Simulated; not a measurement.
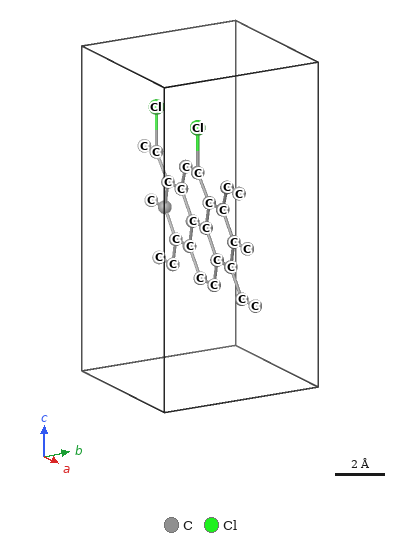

Figure 1. The input geometry (ball-and-stick view of the 2 repeat of the cell, with the vacuum cut short, seen slightly off an axis; neighbours outside the cell are drawn fainter). Near neighbours in the crystal (not all of them lie inside the picture): C has 2 C at 1.24 to 1.42 Å; C has 3 C at 1.39 to 1.44 Å; C has 2 C at 1.24 to 1.39 Å and 1 Cl at 1.88 Å; Cl has 1 C at 1.88 Å.

**C10Cl: single-point calculation**

System: C10Cl (slab, 11 atoms in the cell).
Method: DFT, PBE, plane waves, PAW, PAW set soft_1, no spin polarisation.

The structure derives from a Materials Project entry. Some settings of this run were made unusual or wrong on purpose.

## Input file
```yaml
crystal:
  lattice:
    - [4.2718357708, 0.0, 0.0]
    - [-2.1359178854, 8.6110540238, 0.0]
    - [0.0, 0.0, 20.2788004813]
  atoms:
    - { symbol: C, position: [0.1564123854, 0.9794914374, 0.1972503257] }
    - { symbol: C, position: [0.823079052, 0.9794914374, 0.1972503257] }
    - { symbol: C, position: [0.646158104, 0.9589828748, 0.2574344554] }
    - { symbol: C, position: [0.3128247708, 0.9589828748, 0.2574344554] }
    - { symbol: C, position: [0.1338042252, 0.9383827949, 0.3175270426] }
    - { symbol: C, position: [0.8045778963, 0.9383825959, 0.3175270455] }
    - { symbol: C, position: [0.6222260098, 0.9176685708, 0.3778997975] }
    - { symbol: C, position: [0.2954418906, 0.9176685766, 0.3778997213] }
    - { symbol: C, position: [0.0947392957, 0.8987953138, 0.4329048587] }
    - { symbol: C, position: [0.8040522437, 0.8987946148, 0.4329053136] }
    - { symbol: Cl, position: [0.0947392957, 0.8987953138, 0.5257884239] }
basis:
  ecutwfc: "20 eV"
kpoints:
  mp_grid: { grid: [7, 3, 1] }
hamiltonian:
  xc: pbe
  pseudopotentials: { kind: paw, paw: { folder: soft_1 } }
scf:
  occupations: { method: gaussian, width: 0.1 }
  max_iter: 60
output:
  forces: true
  eigenvalues: true
efield:
  axis: 3
  dipole_correction: true
  ramp_width: 0.04
```

Command:
```bash
dft run input.yaml --threads 2 --pin off --max-ram 6144MiB --backend cpu --events-out ev --progress --plain --runs-dir out
```

## What the program printed
```
Warning: basis.ecutwfc = 20 eV is below the records' recommended 420 eV, and the density's cutoff is lower with it unless basis.ecutrho_ratio is high enough to keep the records' density cutoff: compare with a run at a higher cutoff
Engine: dft, x86_64-unknown-linux-gnu
Pseudopotentials: kind: paw
Pseudopotential: C, paw, valence charge 4, recommended cutoff 420 eV (normal), [file]
Pseudopotential: Cl, paw, valence charge 7, recommended cutoff 420 eV (normal), [file]
Functional definition: PBE
  parameter kappa = 0.804
  parameter beta = 0.06672455060314922
  exchange = pbe_x(kappa = kappa, mu = beta*pi^2/3)
  correlation = pbe_c(beta = beta)
Crystal: 11 atoms, lattice volume = 745.956 Å³
Basis set: ecut = 20 eV, 157 PW (Γ), exchange–correlation on 16×30×60 points (8 copies of the dense FFT grid, shifted against one another)
Bands: 35, of which v1, the nominal top of the filled ones, is band 24 counted from 1 (23 counted from 0)
Symmetry: 1 space group operations
Space group: P1 (ITA 1), of the structure as read, at distance tolerance 9.1e-5 Å
k-points: 11 of 21 (time reversal used)
Non-local potential: C, projectors of the file, l = 0: 2, l = 1: 2, l = 2: 1
Non-local potential: Cl, projectors of the file, l = 0: 2, l = 1: 2, l = 2: 1
PAW form: soft (Blöchl's): semilocal exchange-correlation on the pseudo side does not see the compensation charge
PAW one-centre angular grid: C, 110 points (default); XC on 64 Gauss nodes
PAW one-centre angular grid: Cl, 110 points (default); XC on 64 Gauss nodes
Initial density: superposition of atomic densities (neutral atoms: chi_scale 0, normalization atom)
Initial wavefunctions: pseudopotential atomic-orbital guess
Functional: x = pbe(κ = 0.804, μ = 0.2195149727645171), c = pbe(β = 0.06672455060314922)
SCF iter   1: F=—  HF=-3106.846361 eV  |F-HF|=—  |Δ(HF+E_count)|=         —  Δρ=1.70e-1  dr2=1.25e3  ethr=3.10e-3  p=-0.016 e·Å  D=-3.81e-3 V/Å  ΔV_dip=0.08 eV  dr2_dipole=7.88e-1  V_vac-E_F(+/−)=-1.05/-1.12 eV  ⟨swp⟩=12.9  Hψ=2834  notcnv=0
efield: sawtooth ramp at fractional position 0.8415 (placed from the atoms, in the widest stretch of the axis that holds none; the zero of the levels goes with the place), width 0.0400; the density the first Hamiltonian is built on has a dipole p = -0.016 e·Å; the dipole correction subtracts the counter field D = -3.81e-3 V/Å, which shifts the + side's vacuum level by +0.08 eV against the − side's; the planar-averaged density in the ramp window peaks in size at 1.0e-3 e/Å³
preconditioner: auto → LDOS  [metal: Δε(μ)=0.012 eV  Ē_g=4.583 eV  σ=0.100 eV  W_gap=0.07  n_scr=62 (ndim 8)  ℏωp=8.0 eV  f_vac=0.543  D(μ)=8.46/eV (n_scr^D=22)  β→1.0]
SCF iter   2: F=—  HF=-2645.790403 eV  |F-HF|=—  |Δ(HF+E_count)|=    4.61e2  Δρ=4.83e-2  dr2=1.66e2  ethr=3.10e-3  p=-0.555 e·Å  D=-1.35e-1 V/Å  ΔV_dip=2.73 eV  dr2_dipole=9.19e0  V_vac-E_F(+/−)=2.24/-0.11 eV  ⟨swp⟩=13.6  Hψ=2952  notcnv=0  defer=37
SCF iter   3: F=—  HF=-2566.999531 eV  |F-HF|=—  |Δ(HF+E_count)|=    7.88e1  Δρ=1.72e-2  dr2=5.73e1  ethr=3.10e-3  p=0.889 e·Å  D=2.16e-1 V/Å  ΔV_dip=-4.37 eV  dr2_dipole=1.17e1  V_vac-E_F(+/−)=-1.31/3.19 eV  ⟨swp⟩=8.3  Hψ=1799  notcnv=0  defer=50
SCF iter   4: F=—  HF=-2555.115672 eV  |F-HF|=—  |Δ(HF+E_count)|=    1.19e1  Δρ=9.21e-3  dr2=1.52e1  ethr=3.10e-3  p=1.174 e·Å  D=2.85e-1 V/Å  ΔV_dip=-5.78 eV  dr2_dipole=2.95e0  V_vac-E_F(+/−)=0.04/5.78 eV  ⟨swp⟩=15.3  Hψ=1627  notcnv=0  defer=48
SCF iter   5: F=—  HF=-2552.645422 eV  |F-HF|=—  |Δ(HF+E_count)|=    2.47e0  Δρ=4.86e-3  dr2=8.05e0  ethr=3.10e-3  p=2.797 e·Å  D=6.78e-1 V/Å  ΔV_dip=-13.76 eV  dr2_dipole=7.23e0  V_vac-E_F(+/−)=-1.40/11.64 eV  ⟨swp⟩=7.4  Hψ=1113  notcnv=0  defer=45
SCF iter   6: F=—  HF=-2551.196437 eV  |F-HF|=—  |Δ(HF+E_count)|=    1.45e0  Δρ=3.73e-3  dr2=5.37e0  ethr=3.10e-3  p=2.682 e·Å  D=6.51e-1 V/Å  ΔV_dip=-13.19 eV  dr2_dipole=5.92e0  V_vac-E_F(+/−)=0.36/12.94 eV  ⟨swp⟩=10.7  Hψ=892  notcnv=0  defer=50
SCF iter   7: F=—  HF=-2549.135229 eV  |F-HF|=—  |Δ(HF+E_count)|=    2.06e0  Δρ=2.57e-3  dr2=2.63e0  ethr=3.10e-3  p=2.055 e·Å  D=4.98e-1 V/Å  ΔV_dip=-10.11 eV  dr2_dipole=2.99e0  V_vac-E_F(+/−)=3.81/13.55 eV  ⟨swp⟩=12.7  Hψ=1760  notcnv=0  defer=46
SCF iter   8: F=—  HF=-2547.511013 eV  |F-HF|=—  |Δ(HF+E_count)|=    1.62e0  Δρ=1.03e-3  dr2=3.52e-1  ethr=3.10e-3  p=1.018 e·Å  D=2.47e-1 V/Å  ΔV_dip=-5.01 eV  dr2_dipole=4.75e-1  V_vac-E_F(+/−)=9.49/14.46 eV  ⟨swp⟩=7.0  Hψ=1186  notcnv=0  defer=54
SCF iter   9: F=—  HF=-2547.336037 eV  |F-HF|=—  |Δ(HF+E_count)|=   1.75e-1  Δρ=5.28e-4  dr2=8.16e-2  ethr=7.50e-4  p=0.617 e·Å  D=1.50e-1 V/Å  ΔV_dip=-3.03 eV  dr2_dipole=9.15e-2  V_vac-E_F(+/−)=11.30/14.40 eV  ⟨swp⟩=6.1  Hψ=888  notcnv=0  defer=59
SCF iter  10: F=—  HF=-2547.271939 eV  |F-HF|=—  |Δ(HF+E_count)|=   6.41e-2  Δρ=2.35e-4  dr2=1.27e-2  ethr=1.74e-4  p=0.349 e·Å  D=8.46e-2 V/Å  ΔV_dip=-1.72 eV  dr2_dipole=1.08e-2  V_vac-E_F(+/−)=12.53/14.40 eV  ⟨swp⟩=3.9  Hψ=742  notcnv=0  defer=54
SCF iter  11: F=—  HF=-2547.260929 eV  |F-HF|=—  |Δ(HF+E_count)|=   1.10e-2  Δρ=7.30e-5  dr2=6.82e-4  ethr=2.71e-5  p=0.182 e·Å  D=4.41e-2 V/Å  ΔV_dip=-0.89 eV  dr2_dipole=5.39e-4  V_vac-E_F(+/−)=13.33/14.43 eV  ⟨swp⟩=5.5  Hψ=871  notcnv=0  defer=53
SCF iter  12: F=—  HF=-2547.260832 eV  |F-HF|=—  |Δ(HF+E_count)|=   9.67e-5  Δρ=1.91e-5  dr2=2.57e-5  ethr=1.45e-6  p=0.192 e·Å  D=4.65e-2 V/Å  ΔV_dip=-0.94 eV  dr2_dipole=2.38e-5  V_vac-E_F(+/−)=13.29/14.43 eV  ⟨swp⟩=3.3  Hψ=639  notcnv=0  defer=52
SCF iter  13: F=—  HF=-2547.551486 eV  |F-HF|=—  |Δ(HF+E_count)|=   2.91e-1  Δρ=8.87e-5  dr2=1.40e-4  ethr=5.47e-8  p=0.195 e·Å  D=4.72e-2 V/Å  ΔV_dip=-0.96 eV  dr2_dipole=9.56e-7  V_vac-E_F(+/−)=13.29/14.45 eV  ⟨swp⟩=7.9  Hψ=1623  notcnv=0  defer=52
SCF iter  14: F=—  HF=-2547.551478 eV  |F-HF|=—  |Δ(HF+E_count)|=   8.38e-6  Δρ=7.82e-5  dr2=1.11e-4  ethr=5.47e-8  p=0.195 e·Å  D=4.72e-2 V/Å  ΔV_dip=-0.96 eV  dr2_dipole=1.39e-6  V_vac-E_F(+/−)=13.29/14.45 eV  ⟨swp⟩=1.1  Hψ=361  notcnv=0  defer=51
SCF iter  15: F=—  HF=-2547.551447 eV  |F-HF|=—  |Δ(HF+E_count)|=   3.12e-5  Δρ=2.37e-5  dr2=1.20e-5  ethr=5.47e-8  p=0.194 e·Å  D=4.70e-2 V/Å  ΔV_dip=-0.95 eV  dr2_dipole=1.83e-6  V_vac-E_F(+/−)=13.29/14.45 eV  ⟨swp⟩=3.2  Hψ=555  notcnv=0  defer=51
SCF iter  16: F=—  HF=-2547.551444 eV  |F-HF|=—  |Δ(HF+E_count)|=   3.12e-6  Δρ=7.90e-6  dr2=1.46e-6  ethr=2.56e-8  p=0.193 e·Å  D=4.69e-2 V/Å  ΔV_dip=-0.95 eV  dr2_dipole=3.09e-7  V_vac-E_F(+/−)=13.29/14.44 eV  ⟨swp⟩=2.6  Hψ=420  notcnv=0  defer=51
SCF iter  17: F=-2547.551443 eV  HF=-2547.551443 eV  |F-HF|=1.69e-8  |Δ(HF+E_count)|=   3.58e-7  Δρ=1.53e-6  dr2=3.98e-8  ethr=2.13e-10  p=0.193 e·Å  D=4.69e-2 V/Å  ΔV_dip=-0.95 eV  dr2_dipole=2.76e-9  V_vac-E_F(+/−)=13.29/14.44 eV  ⟨swp⟩=27.4  Hψ=4289  notcnv=0
WARN: efield: at this solve's end the planar-averaged density reaches 1.70e-3 e/Å³ inside the ramp window [0.7922, 0.9308] (bound 1e-5 e/Å³); the window's nearer edge stands 5.40 Å from this solve's nearest atom along the axis. Its work functions, free energy, forces, stress, dipole, levels and responses can be off, and this figure does not tell by how much. The cell may have no vacuum along `efield.axis`. A short vacuum, a low `basis.ecutwfc` or `basis.ecutrho_ratio` and negative occupations (`scf.occupations.method`) can put density there. See the manual's quickstart, § The vacuum guard
SCF 1 converged in 17 iterations: F = -2547.551443 eV  dr2 = 3.98e-8
  greatest PAW one-centre occupation: 0.811 electrons in one spin orbital (limit 2), on the Cl atom at site 10 (counted from 0), in its partial waves of l = 0
```

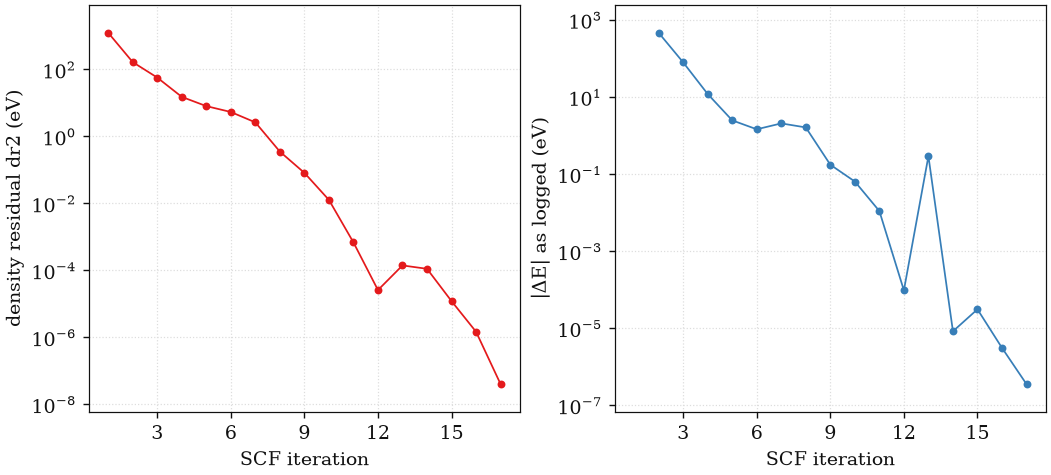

Figure 2. Convergence of the self-consistent field: density residual dr2 and size of the energy change against the SCF iteration. The residual comes down, with one marked jump up, by a factor of about 5, at step 13.

```
SCF converged after 17 iterations
Free energy (F): -2547.551443 eV
Harris-Foulkes:  -2547.551443 eV  (|F-HF|=1.69e-8)
Internal energy: -2547.543553 eV  (E = F + TS)
E sigma→0 (E₀):  -2547.547498 eV
Entropy (-TS):   -0.007890 eV (-0.717 meV/atom)
Fermi energy:    -3.436747 eV
Dipole field:    D = 0.046831 V/Å  (p = 0.193058 e·Å, saw-weighted, corrected)
Work function:   Φ+ = 13.2921 eV (in doubt: plateau slope 6.0e-1 eV/Å)   Φ− = 14.4430 eV (in doubt: plateau slope 4.6e-1 eV/Å)
Levels:          The Fermi level and band energies are counted from a zero that moves with the ramp; work functions are not
Vacuum region:   at the solve's end the planar-averaged density reaches 1.70e-3 e/Å³ inside the ramp window [0.7922, 0.9308] (bound 1e-5 e/Å³)
--- Per-component energies (eV) ---
  E_band       = -1505.841084
  E_kinetic    = 523.632175
  E_local      = -9488.458579  (includes V_loc(G=0)·N_el)
  E_nonlocal   = 95.017925
  E_hartree    = 3931.702836
  E_xc         = -419.529938
  E_vxc        = -496.161682  (∫ρ·V_xc dr)
  E_paw        = -1588.359587  (= ΣΔE_a)
  E_vpaw       = -6.842285  (= ΣTr[D̂ρ^β])
  E_aug_tail   = 2.938828  (compensation charges beyond the density's cutoff)
  E_efield     = 0.004521  (sawtooth field / dipole correction)
  E_vefield    = 0.623255  (∫n·V_field dr)
  E_ewald      = 4395.508266
  E_smearing   = -0.007890  (= −TS)
  E_closure    = -0.000000  (closes the sum)
  Σ components = -2547.551443   (vs F -2547.551443, Δ=0.00e0)
--- Forces (eV/Å), atoms counted from 1 ---
  atom   1  C     38.98374951    17.39061158  -117.52422929
  atom   2  C    -39.70746640    17.47709777  -118.28309072
  atom   3  C     -3.72150013     5.46657032   -36.56129591
  atom   4  C      3.89328734     5.60143074   -36.30000048
  atom   5  C      6.43291021     0.90444386    -6.09199850
  atom   6  C     -6.71517757     0.81999943    -5.56051736
  atom   7  C    -12.59492688    -4.66378183    28.18663267
  atom   8  C     14.88829843    -4.33826209    23.76499811
  atom   9  C     75.34241121   -19.17127248    64.46926652
  atom  10  C    -93.95190682   -19.18143407   101.14728682
  atom  11  Cl    17.11855751    -0.30061752   102.64817351
  max |Σ_I F_I| component: 1.05e-1 eV/Å
--- Band table (eV; the first three rows and the last of 11) ---
  k-point 0: bands = ["-80.5861", "-70.7457", "-62.7212", "-60.9239", "-57.6071", "-52.9673", "-50.9383", "-44.4942", "-38.6981", "-35.4977", "-34.1431", "-29.9051", "-28.0114", "-18.6103", "-18.0040", "-16.5696", "-11.8264", "-11.2004", "-11.0418", "-10.6680", "-10.0102", "-6.2841", "-5.6546", "-5.4958", "-4.6050", "-2.2839", "-1.8515", "0.6288", "1.2549", "1.4650", "1.7302", "2.6874", "3.6450", "4.4734", "4.6113"]
  k-point 1: bands = ["-78.8135", "-70.1667", "-67.9433", "-62.2986", "-60.2173", "-53.5753", "-51.5680", "-43.3538", "-35.0673", "-34.8059", "-32.6821", "-28.0428", "-26.6970", "-19.3474", "-18.5224", "-17.2964", "-16.2475", "-15.7193", "-11.5023", "-9.5124", "-8.4340", "-8.2572", "-6.0883", "-4.4703", "-3.6400", "-2.4356", "-1.3780", "0.9397", "1.5815", "2.0603", "2.4689", "3.1167", "3.9940", "4.5513", "4.6718"]
  k-point 2: bands = ["-79.6070", "-70.6801", "-69.6392", "-61.1585", "-56.5681", "-56.0101", "-48.5006", "-42.0176", "-38.4234", "-36.8862", "-33.3018", "-26.9173", "-24.6392", "-23.1817", "-19.6096", "-17.6920", "-15.2368", "-13.5273", "-10.3171", "-9.5651", "-9.3873", "-7.9367", "-4.5459", "-3.7200", "-3.3613", "-1.8415", "-1.1625", "-0.0862", "0.1927", "1.4686", "2.0040", "2.2439", "3.6805", "4.3420", "4.8875"]
  k-point 10: bands = ["-77.5882", "-75.0764", "-68.2087", "-66.4118", "-58.1364", "-47.0082", "-44.6095", "-33.3013", "-32.4283", "-31.3200", "-26.9070", "-24.4979", "-23.6100", "-22.0705", "-16.7571", "-15.2867", "-12.1011", "-11.0898", "-8.5265", "-6.3112", "-5.3646", "-4.6347", "-2.5599", "-1.8927", "-1.5698", "-0.4047", "0.1456", "0.9806", "2.7278", "4.0887", "4.4191", "5.0174", "5.2664", "5.6601", "5.9081"]
```

## What the run reported

- outcome: converged
- electrons treated: 47
- free energy: −2547.5514 eV
- Fermi energy: −3.437 eV
- gap on the k-point mesh: none (metallic)
- largest force (length of the vector): 139.376 eV/Å
- hardware: 2 threads of Intel Xeon @ 2.50GHz (Skylake/Cascade Lake), 32 GiB of memory available, shared host
- wall time: 1.3 s (CPU time 2.4 s)
- peak memory: 0.3 GiB

## Diagnosis

This input holds a deliberate fault: a cutoff far too low (`basis.ecutwfc`). The plane-wave basis is far from complete, so energies, forces and above all the stress are wrong. The run converged all the same; its numbers are those of the faulty input and shouldn't be used. Notes on the run: the cutoff is below the recommended one; the density in the vacuum is higher than it should be, so vacuum levels may be off.
